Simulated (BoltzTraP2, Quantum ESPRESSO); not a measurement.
# LaN: deformation potentials from strained cells

What does a small strain do to the gap and valleys of LaN? The cell was relaxed beforehand at this level; its volume lies 9.6 % under that of the starting entry.

Method: DFT LDA, scalar-relativistic, plane waves, GBRV ultrasoft pseudopotentials, in Quantum ESPRESSO 7.5.

## (1) The structure

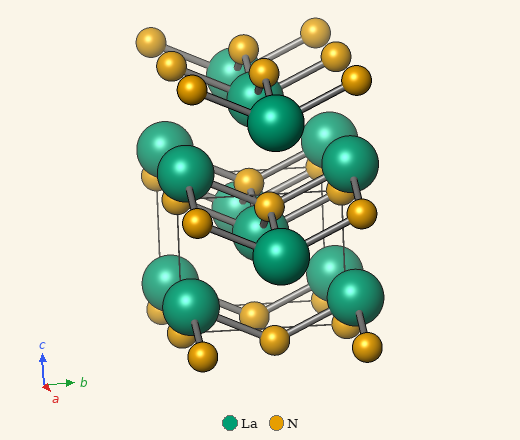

The starting structure, seen slightly off an axis (lanthanum teal, nitrogen orange). 2×1×2 cells are drawn. Some periodic images of atoms are drawn too.

## (2) Ground state

The self-consistent density of the unstrained cell, on which its band runs build.

Contents of scf.in:

```
&control
   calculation = 'scf'
   prefix = 'x'
   outdir = './tmp'
   pseudo_dir = './pseudo'
   tprnfor = .true.
   tstress = .true.
/
&system
   ibrav = 0
   nat = 4
   ntyp = 2
   ecutwfc = 45.0
   ecutrho = 270.0
   occupations = 'fixed'
   nbnd = 18
/
&electrons
   conv_thr = 1.0d-12
   mixing_beta = 0.7
   electron_maxstep = 100
/
ATOMIC_SPECIES
 La    138.9055  La.upf
 N      14.0070  N.upf
CELL_PARAMETERS angstrom
     4.359285046    0.000000000    0.000000000
     0.000000000    4.359285046    0.000000000
     0.000000000    0.000000000    3.550002041
ATOMIC_POSITIONS crystal
 La     0.500000000   0.000000000   0.284665445
 La     0.000000000   0.500000000   0.715334555
 N      0.500000000   0.500000000   0.000000000
 N      0.000000000   0.000000000   0.000000000
K_POINTS automatic
 6 6 6 0 0 0
```

The run is started by

```sh
$ OMP_NUM_THREADS=1 mpirun -n 4 pw.x -nk 4 -in scf.in > scf.out
```

The program printed:

```text
Program PWSCF v.7.5

     This program is part of the open-source Quantum ESPRESSO suite
     for quantum simulation of materials; please cite
         "P. Giannozzi et al., J. Phys.:Condens. Matter 21 395502 (2009);
         "P. Giannozzi et al., J. Phys.:Condens. Matter 29 465901 (2017);
         "P. Giannozzi et al., J. Chem. Phys. 152 154105 (2020);
     in publications or presentations arising from this work. More details at

     Message from routine setup:
[...]
Computing stress (Cartesian axis) and pressure

     negative rho (up, down):  1.027E-01 0.000E+00
          total   stress  (Ry/bohr**3)                   (kbar)     P=        0.45
   0.00000284   0.00000000   0.00000000            0.42        0.00        0.00
   0.00000000   0.00000284   0.00000000            0.00        0.42        0.00
   0.00000000   0.00000000   0.00000354            0.00        0.00        0.52

     Writing all to output data dir ./tmp/x.save/ :
     XML data file, charge density, pseudopotentials, collected wavefunctions

   JOB DONE.
[key lines of the parts left out:]
!    total energy              =    -245.11500411 Ry
convergence has been achieved in  18 iterations
```

The job ended after 21 s (4 MPI ranks of Arm Neoverse V2, shared host; peak memory 0.15 GiB; 83 s of CPU time).

A gap read on the k-mesh alone can miss the band edges.

Numbers from this step:

| Item | Value |
| --- | --- |
| free energy | -3334.9595 eV |
| energy per atom | -833.7399 eV |
| volume per atom | 16.87 Å³ |
| pressure | 0.04533 GPa |
| gap on the ground-state mesh | 1.176 eV |

At this level the gap is 1.18 eV on the k-mesh of the self-consistent run, which can miss the band edges.

## (3) Effective masses

The curvature is taken from levels at small steps around each extremum, in 13 directions and at two step lengths.

Contents of bands.in:

```
&control
  verbosity = 'high'
   calculation = 'bands'
   prefix = 'x'
   outdir = './tmp'
   pseudo_dir = './pseudo'
/
&system
  nbnd = 26
   ibrav = 0
   nat = 4
   ntyp = 2
   ecutwfc = 45.0
   ecutrho = 270.0
   occupations = 'fixed'
/
&electrons
  diago_full_acc = .true.
  diago_thr_init = 1.0d-9
   conv_thr = 1.0d-12
   mixing_beta = 0.7
   electron_maxstep = 100
/
ATOMIC_SPECIES
 La    138.9055  La.upf
 N      14.0070  N.upf
CELL_PARAMETERS angstrom
     4.359285046    0.000000000    0.000000000
     0.000000000    4.359285046    0.000000000
     0.000000000    0.000000000    3.550002041
ATOMIC_POSITIONS crystal
 La     0.500000000   0.000000000   0.284665445
 La     0.000000000   0.500000000   0.715334555
 N      0.500000000   0.500000000   0.000000000
 N      0.000000000   0.000000000   0.000000000
K_POINTS crystal
 159
   0.000000000  0.000000000  0.000000000 1
   0.005550414  0.000000000  0.000000000 1
   0.000000000  0.005550414  0.000000000 1
   0.000000000  0.000000000  0.004520003 1
   0.003924735  0.003924735  0.000000000 1
   0.003924735 -0.003924735  0.000000000 1
   0.003924735  0.000000000  0.003196125 1
   0.003924735  0.000000000 -0.003196125 1
      [... 151 more points cut here ...]
```

The run is started by

```sh
$ OMP_NUM_THREADS=1 mpirun -n 4 pw.x -nk 4 -in bands.in > bands.out
```

The program printed:

```text
[banner, memory and clock lines left out]
Program PWSCF v.7.5

     Atomic positions and unit cell read from directory:
     ./tmp/x.save/

     Message from routine setup:
     using ibrav=0 with symmetry is DISCOURAGED, use correct ibrav instead

     G-vector sticks info

     bravais-lattice index     =            0
     lattice parameter (alat)  =       8.2379  a.u.
     unit-cell volume          =     455.2561 (a.u.)^3
     number of atoms/cell      =            4
     number of atomic types    =            2
     number of electrons       =        32.00
[...]
k = 0.0056 0.0000 0.0000 (  2303 PWs)   bands (ev):

[...]
17.1076  17.1109

          k = 0.0000 0.0056 0.0000 (  2303 PWs)   bands (ev):

[...]
17.1076  17.1109

          k = 0.0000 0.0000 0.0056 (  2303 PWs)   bands (ev):

[...]
17.1078  17.1078

     [... levels at further points cut ...]
          k = 0.2253 0.1612-0.0320 (  2323 PWs)   bands (ev):

[...]
2.0365   2.9003  10.6701  11.5169  11.6906  11.8315  11.9160  13.2764
    15.2705  15.6356  15.8836  16.2949  16.4918  16.8889  17.1463  17.1551
    17.2714  17.5400

     XML data file, pseudopotentials, collected wavefunctions
```

Elapsed: 44 s, on 4 MPI ranks; peak memory 0.12 GiB.

This step gave:

| Property | Result |
| --- | --- |
| gap | 1.165 eV |
| least direct gap at the extrema | 1.434 eV |

Principal masses from central differences at 0.008 and 0.03 1/Å; none where several bands meet, where no mass tensor could be fitted or where the gap at the point is too small for a parabola; 0.04 and 0.08 1/Å away from Γ, where the plane-wave count jumps with k. Band extrema:

```csv
band,point,k1,k2,k3,valleys in the zone,degeneracy,E - E_VBM (eV),direct gap there (eV),m1 (m_e),m2 (m_e),m3 (m_e),DOS mass of one valley (m_e),conductivity mass (m_e),non-parabolicity (1/eV)
conduction,Γ,0,0,0,1,1,1.165,1.434,0.394,0.394,1.65,0.635,0.528,-
conduction,Γ-M 0.69,0.3453,0.3453,0,4,1,1.716,2.053,0.489,0.527,1.22,0.679,0.63,-
valence,Γ-M 0.39,0.1932,0.1932,0,4,1,0,1.927,0.466,0.984,1.09,0.794,0.736,-
```

The refined gap is 1.165 eV, 11 meV under the value on the ground-state mesh, which misses an extremum. Spin–orbit coupling is left out, and with these heavy atoms it can move the edges and change the masses.

## (4) Ground state of the strained cell: uniform, +1 %

Uniform scaling of the cell gives the volume potentials and the stiffness against it.

The cell differs from the one that the last finished run ended in (a 4.359 → 4.403 Å, b 4.359 → 4.403 Å, c 3.550 → 3.586 Å).

Contents of relax.in:

```
&control
   calculation = 'relax'
   prefix = 'x'
   outdir = './tmp'
   pseudo_dir = './pseudo'
   tprnfor = .true.
   tstress = .true.
   forc_conv_thr = 2.0d-05
   etot_conv_thr = 1.0d-07
   nstep = 40
/
&system
   ibrav = 0
   nat = 4
   ntyp = 2
   ecutwfc = 45.0
   ecutrho = 270.0
   occupations = 'fixed'
   nbnd = 18
/
&electrons
   conv_thr = 1.0d-10
   mixing_beta = 0.7
   electron_maxstep = 100
/
&ions
/
ATOMIC_SPECIES
 La    138.9055  La.upf
 N      14.0070  N.upf
CELL_PARAMETERS angstrom
     4.402877896    0.000000000    0.000000000
     0.000000000    4.402877896    0.000000000
     0.000000000    0.000000000    3.585502061
ATOMIC_POSITIONS crystal
 La     0.500000000   0.000000000   0.284665445
 La     0.000000000   0.500000000   0.715334555
 N      0.500000000   0.500000000   0.000000000
 N      0.000000000   0.000000000   0.000000000
K_POINTS automatic
 4 4 6 0 0 0
```

The run is started by

```sh
$ OMP_NUM_THREADS=1 mpirun -n 4 pw.x -nk 4 -in relax.in > relax.out
```

The program printed:

```text
[banner, memory and clock lines left out]
Program PWSCF v.7.5

     Message from routine setup:
     using ibrav=0 with symmetry is DISCOURAGED, use correct ibrav instead

     G-vector sticks info

     bravais-lattice index     =            0
     lattice parameter (alat)  =       8.3202  a.u.
     unit-cell volume          =     469.0508 (a.u.)^3
     number of atoms/cell      =            4
     number of atomic types    =            2
     number of electrons       =        32.00
[...]
bfgs converged in   6 scf cycles and   5 bfgs steps
     (criteria: energy <  1.0E-07 Ry, force <  2.0E-05 Ry/Bohr)

     End of BFGS Geometry Optimization

     Final energy             =    -245.1145889824 Ry

     File ./tmp/x.bfgs deleted, as requested
Begin final coordinates

ATOMIC_POSITIONS (crystal)
[...]
N                0.5000000000        0.5000000000        0.0000000000
N                0.0000000000        0.0000000000        0.0000000000
End final coordinates

     XML data file, charge density, pseudopotentials, collected wavefunctions
[key lines of the parts left out:]
!    total energy              =    -245.11458898 Ry
convergence has been achieved in   3 iterations
```

It took 48 s on 4 MPI ranks; peak memory 0.19 GiB.

The steps of the relaxation:

```csv
step,energy less that of the first step (eV),largest force (eV/Å)
1,0.0000,0.3270
2,-0.0038,0.2422
3,-0.0067,0.1482
4,-0.0084,0.0056
5,-0.0084,0.0000
6,-0.0084,0.0000
```

The atoms that moved most (Å):

```
atom     dx     dy      dz  length
 La1  0.000  0.000  -0.026   0.026
 La2  0.000  0.000   0.026   0.026
```

From the first step to the last the energy fell by 0.008 eV, and the largest move was 0.026 Å (La1 and 1 other atom alike).

## (5) Strained cell: uniform, +1 %

The levels at the band extrema in this cell.

Contents of bands.in:

```
&control
  verbosity = 'high'
   calculation = 'bands'
   prefix = 'x'
   outdir = './tmp'
   pseudo_dir = './pseudo'
/
&system
  nbnd = 23
   ibrav = 0
   nat = 4
   ntyp = 2
   ecutwfc = 45.0
   ecutrho = 270.0
   occupations = 'fixed'
/
&electrons
  diago_full_acc = .true.
  diago_thr_init = 1.0d-9
   conv_thr = 1.0d-10
   mixing_beta = 0.7
   electron_maxstep = 100
/
ATOMIC_SPECIES
 La    138.9055  La.upf
 N      14.0070  N.upf
CELL_PARAMETERS angstrom
     4.402877896    0.000000000    0.000000000
     0.000000000    4.402877896    0.000000000
     0.000000000    0.000000000    3.585502061
ATOMIC_POSITIONS crystal
 La     0.500000000   0.000000000   0.277506097
 La     0.000000000   0.500000000   0.722493903
 N      0.500000000   0.500000000   0.000000000
 N      0.000000000   0.000000000   0.000000000
K_POINTS crystal
 5
   0.000000000  0.000000000  0.000000000 1
  -0.345297740 -0.345297740  0.000000000 1
  -0.345297740  0.345297740  0.000000000 1
  -0.193215139 -0.193215139  0.000000000 1
  -0.193215139  0.193215139  0.000000000 1
```

The run is started by

```sh
$ OMP_NUM_THREADS=1 mpirun -n 4 pw.x -nk 4 -in bands.in > bands.out
```

The program printed:

```text
[banner, memory and clock lines left out]
Program PWSCF v.7.5

     Atomic positions and unit cell read from directory:
     ./tmp/x.save/

     Message from routine setup:
     using ibrav=0 with symmetry is DISCOURAGED, use correct ibrav instead

     G-vector sticks info

     bravais-lattice index     =            0
     lattice parameter (alat)  =       8.3202  a.u.
     unit-cell volume          =     469.0508 (a.u.)^3
     number of atoms/cell      =            4
     number of atomic types    =            2
     number of electrons       =        32.00
[...]
k =-0.3453 0.3453 0.0000 (  2412 PWs)   bands (ev):

[...]
14.5340  15.0322  15.8606  15.8911  16.1674  16.5523  16.6186

          k =-0.1932-0.1932 0.0000 (  2393 PWs)   bands (ev):

[...]
14.8056  15.1895  15.3427  15.7878  15.8573  16.3529  16.6108

     [... levels at further points cut ...]
          k =-0.1932 0.1932 0.0000 (  2393 PWs)   bands (ev):

   -18.5475 -18.1999  -3.5500  -2.9237  -2.4943  -2.0422  -1.4460  -1.4334
     1.5566   2.3458  10.2747  11.1444  11.2785  11.3666  11.3696  12.8295
    14.8056  15.1895  15.3427  15.7878  15.8573  16.3529  16.6108

     XML data file, pseudopotentials, collected wavefunctions
```

It took 3.5 s on 4 MPI ranks; peak memory 0.19 GiB.

From the highest filled level of the list; bands 1 to 16 are filled. Levels at the listed points:

| k1 | k2 | k3 | band 14 (eV) | band 15 (eV) | band 16 (eV) | band 17 (eV) | band 18 (eV) | band 19 (eV) |
| --- | --- | --- | --- | --- | --- | --- | --- | --- |
| 0 | 0 | 0 | -1.125 | -0.2798 | -0.2798 | 1.255 | 2.073 | 2.59 |
| -0.3453 | -0.3453 | 0 | -1.593 | -1.494 | -0.304 | 1.704 | 2.203 | 3.031 |
| -0.3453 | 0.3453 | 0 | -1.593 | -1.494 | -0.304 | 1.704 | 2.203 | 3.031 |
| -0.1932 | -0.1932 | 0 | -1.463 | -1.46 | 0 | 1.976 | 2.36 | 2.513 |
| -0.1932 | 0.1932 | 0 | -1.463 | -1.46 | 0 | 1.976 | 2.36 | 2.513 |

## (6) Ground state of the strained cell: uniform, -1 %

The opposite sign, so that central differences cancel the even orders.

The cell differs from the one that the last finished run ended in (a 4.403 → 4.316 Å, b 4.403 → 4.316 Å, c 3.586 → 3.515 Å).

relax.in: that of step 4 with these lines changed.

```diff
@@ -31,5 +31,5 @@
 CELL_PARAMETERS angstrom
-     4.402877896    0.000000000    0.000000000
-     0.000000000    4.402877896    0.000000000
-     0.000000000    0.000000000    3.585502061
+     4.315692196    0.000000000    0.000000000
+     0.000000000    4.315692196    0.000000000
+     0.000000000    0.000000000    3.514502021
 ATOMIC_POSITIONS crystal
```

The run is started by

```sh
$ OMP_NUM_THREADS=1 mpirun -n 4 pw.x -nk 4 -in relax.in > relax.out
```

The program printed:

```text
[banner, memory and clock lines left out]
Program PWSCF v.7.5

     Message from routine setup:
     using ibrav=0 with symmetry is DISCOURAGED, use correct ibrav instead

     G-vector sticks info

     bravais-lattice index     =            0
     lattice parameter (alat)  =       8.1555  a.u.
     unit-cell volume          =     441.7345 (a.u.)^3
     number of atoms/cell      =            4
     number of atomic types    =            2
     number of electrons       =        32.00
[...]
bfgs converged in   5 scf cycles and   4 bfgs steps
     (criteria: energy <  1.0E-07 Ry, force <  2.0E-05 Ry/Bohr)

     End of BFGS Geometry Optimization

     Final energy             =    -245.1144845195 Ry

     File ./tmp/x.bfgs deleted, as requested
Begin final coordinates

ATOMIC_POSITIONS (crystal)
[...]
N                0.5000000000        0.5000000000        0.0000000000
N                0.0000000000        0.0000000000       -0.0000000000
End final coordinates

     XML data file, charge density, pseudopotentials, collected wavefunctions
[key lines of the parts left out:]
!    total energy              =    -245.11448452 Ry
convergence has been achieved in   6 iterations
```

Wall time 42 s (4 MPI ranks); peak memory 0.19 GiB.

The steps of the relaxation:

| step | energy less that of the first step (eV) | largest force (eV/Å) |
| --- | --- | --- |
| 1 | 0.0000 | 0.3663 |
| 2 | -0.0047 | 0.2557 |
| 3 | -0.0079 | 0.1351 |
| 4 | -0.0091 | 0.0014 |
| 5 | -0.0091 | 0.0001 |

The atoms that moved most (Å):

| atom | dx | dy | dz | length |
| --- | --- | --- | --- | --- |
| La1 | 0.000 | 0.000 | 0.025 | 0.025 |
| La2 | 0.000 | 0.000 | -0.025 | 0.025 |

The relaxed structure:

```
La N
1.0
     4.31569    0.00000    0.00000
     0.00000    4.31569    0.00000
     0.00000    0.00000    3.51450
La N
2 2
Cartesian
  2.1578 0.0000 1.0257
  0.0000 2.1578 2.4888
  2.1578 2.1578 0.0000
  0.0000 0.0000 0.0000
```

The relaxation ends 2.3 meV an atom lower, with a largest force of 5.0e-5 eV/Å.

## (7) Strained cell: uniform, -1 %

bands.in: that of step 5 with these lines changed.

```diff
@@ -27,8 +27,8 @@
 CELL_PARAMETERS angstrom
-     4.402877896    0.000000000    0.000000000
-     0.000000000    4.402877896    0.000000000
-     0.000000000    0.000000000    3.585502061
+     4.315692196    0.000000000    0.000000000
+     0.000000000    4.315692196    0.000000000
+     0.000000000    0.000000000    3.514502021
 ATOMIC_POSITIONS crystal
- La     0.500000000   0.000000000   0.277506097
- La     0.000000000   0.500000000   0.722493903
+ La     0.500000000   0.000000000   0.291841123
+ La     0.000000000   0.500000000   0.708158877
  N      0.500000000   0.500000000   0.000000000
```

The run is started by

```sh
$ OMP_NUM_THREADS=1 mpirun -n 4 pw.x -nk 4 -in bands.in > bands.out
```

The program printed:

```text
[banner, memory and clock lines left out]
Program PWSCF v.7.5

     Atomic positions and unit cell read from directory:
     ./tmp/x.save/

     Message from routine setup:
     using ibrav=0 with symmetry is DISCOURAGED, use correct ibrav instead

     G-vector sticks info

     bravais-lattice index     =            0
     lattice parameter (alat)  =       8.1555  a.u.
     unit-cell volume          =     441.7345 (a.u.)^3
     number of atoms/cell      =            4
     number of atomic types    =            2
     number of electrons       =        32.00
[...]
k =-0.3453 0.3453 0.0000 (  2240 PWs)   bands (ev):

[...]
15.5451  16.2364  16.9680  17.0077  17.2445  17.5646  17.6858

          k =-0.1932-0.1932 0.0000 (  2248 PWs)   bands (ev):

[...]
15.6988  16.0705  16.4623  16.7629  17.1975  17.3849  17.6887

     [... levels at further points cut ...]
          k =-0.1932 0.1932 0.0000 (  2248 PWs)   bands (ev):

   -17.5738 -17.1270  -2.7800  -2.0081  -1.5701  -1.0148  -0.3118  -0.2983
     2.4795   3.4396  11.0571  12.1001  12.1477  12.2287  12.3235  13.8192
    15.6988  16.0705  16.4623  16.7629  17.1975  17.3849  17.6887

     XML data file, pseudopotentials, collected wavefunctions
```

The job ended after 3 s (4 MPI ranks; peak memory 0.19 GiB).

From the highest filled level of the list; bands 1 to 16 are filled. Levels at the listed points:

| k1 | k2 | k3 | band 14 (eV) | band 15 (eV) | band 16 (eV) | band 17 (eV) | band 18 (eV) | band 19 (eV) |
| --- | --- | --- | --- | --- | --- | --- | --- | --- |
| 0 | 0 | 0 | -1.259 | -0.2558 | -0.2558 | 1.072 | 2.445 | 2.45 |
| -0.3453 | -0.3453 | 0 | -1.678 | -1.656 | -0.3723 | 1.726 | 2.417 | 3.149 |
| -0.3453 | 0.3453 | 0 | -1.678 | -1.656 | -0.3723 | 1.726 | 2.417 | 3.149 |
| -0.1932 | -0.1932 | 0 | -1.591 | -1.496 | 0 | 1.88 | 2.251 | 2.643 |
| -0.1932 | 0.1932 | 0 | -1.591 | -1.496 | 0 | 1.88 | 2.251 | 2.643 |

## (8) Ground state of the strained cell: along z, +1 %

A stretch along z gives the potentials and stresses for that axis.

The cell differs from the one that the last finished run ended in (a 4.316 → 4.359 Å, b 4.316 → 4.359 Å, c 3.515 → 3.586 Å).

relax.in: that of step 6 with these lines changed.

```diff
@@ -31,5 +31,5 @@
 CELL_PARAMETERS angstrom
-     4.315692196    0.000000000    0.000000000
-     0.000000000    4.315692196    0.000000000
-     0.000000000    0.000000000    3.514502021
+     4.359285046    0.000000000    0.000000000
+     0.000000000    4.359285046    0.000000000
+     0.000000000    0.000000000    3.585502061
 ATOMIC_POSITIONS crystal
```

The run is started by

```sh
$ OMP_NUM_THREADS=1 mpirun -n 4 pw.x -nk 4 -in relax.in > relax.out
```

The program printed:

```text
[banner, memory and clock lines left out]
Program PWSCF v.7.5

     Message from routine setup:
     using ibrav=0 with symmetry is DISCOURAGED, use correct ibrav instead

     G-vector sticks info

     bravais-lattice index     =            0
     lattice parameter (alat)  =       8.2379  a.u.
     unit-cell volume          =     459.8086 (a.u.)^3
     number of atoms/cell      =            4
     number of atomic types    =            2
     number of electrons       =        32.00
[...]
bfgs converged in   5 scf cycles and   4 bfgs steps
     (criteria: energy <  1.0E-07 Ry, force <  2.0E-05 Ry/Bohr)

     End of BFGS Geometry Optimization

     Final energy             =    -245.1155999227 Ry

     File ./tmp/x.bfgs deleted, as requested
Begin final coordinates

ATOMIC_POSITIONS (crystal)
[...]
N                0.5000000000        0.5000000000        0.0000000000
N                0.0000000000        0.0000000000        0.0000000000
End final coordinates

     XML data file, charge density, pseudopotentials, collected wavefunctions
[key lines of the parts left out:]
!    total energy              =    -245.11559992 Ry
convergence has been achieved in   8 iterations
```

Wall time 45 s (4 MPI ranks); peak memory 0.19 GiB.

Step by step:

```csv
step,energy less that of the first step (eV),largest force (eV/Å)
1,0.0000,0.1522
2,-0.0008,0.1098
3,-0.0014,0.0629
4,-0.0017,0.0003
5,-0.0017,0.0003
```

The atoms that moved most (Å):

```
atom     dx     dy      dz  length
 La1  0.000  0.000  -0.011   0.011
 La2  0.000  0.000   0.011   0.011
```

Final coordinates:

```
La N
1.0
     4.35928    0.00000    0.00000
     0.00000    4.35928    0.00000
     0.00000    0.00000    3.58550
La N
2 2
Direct
  0.50000 0.00000 0.28154
  0.00000 0.50000 0.71846
  0.50000 0.50000 0.00000
  0.00000 0.00000 0.00000
```

The relaxation ends 0.4 meV an atom lower, with a largest force of 2.5e-4 eV/Å.

[end of part 1 of 2]

[Launcher and loader lines and one remark on files are left out of these logs.]

[Logs are printed without paths, hosts, clocks, repeated set-up lines and the standing remarks that a program may print on its own settings, such as how far it seeks lower states.]

[Hosts, paths, dates, database ids (printed as entryN), source tags and the programs' standing remarks are cut or masked in the printed files.]
